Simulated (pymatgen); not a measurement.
# Diffraction lines of CrCuO₂

CrCuO₂, hexagonal, space group P6₃/mmc (No. 194), a = 2.974 Å and c = 11.400 Å. The X-ray powder pattern was calculated from the crystal structure from 10° to 80° for X-rays of 1.2398 Å (kinematic theory, neutral, spherical atoms, B factors of 1.5 to 1.7 Å²). Lines under 0.5 % of the strongest are left out.

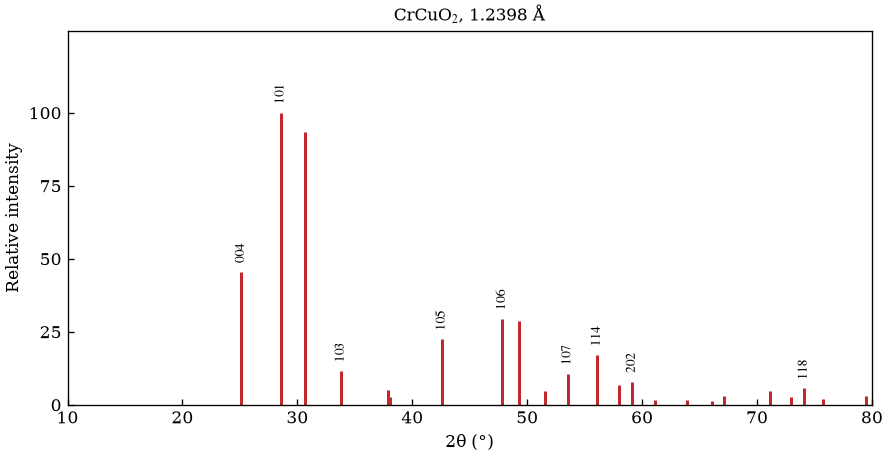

The strongest line is (101) at 2θ = 28.57°, which by Bragg's law belongs to a spacing of 2.512 Å. The next strongest, (102) at 30.63°, reaches 93 % of it. The lines (004) and (008) are orders of reflection by the same planes, stacked along the long c axis. Beyond 52° no line exceeds 18 %; atomic scattering factors for X-rays fall with angle.

The nine strongest lines:

| 2θ (°) | d (Å) | hkl | planes | relative intensity |
| --- | --- | --- | --- | --- |
| 25.13 | 2.850 | 004 | 2 | 45 |
| 28.57 | 2.512 | 101 | 12 | 100 |
| 30.63 | 2.347 | 102 | 12 | 93 |
| 33.81 | 2.132 | 103 | 12 | 12 |
| 42.58 | 1.707 | 105 | 12 | 22 |
| 47.84 | 1.529 | 106 | 12 | 29 |
| 49.27 | 1.487 | 110 | 6 | 29 |
| 53.53 | 1.377 | 107 | 12 | 11 |
| 56.10 | 1.318 | 114 | 12 | 17 |

Run time: 1.5 s on 1 thread of Arm Neoverse V1, shared host (pymatgen, X-ray powder pattern, CrCuO2).
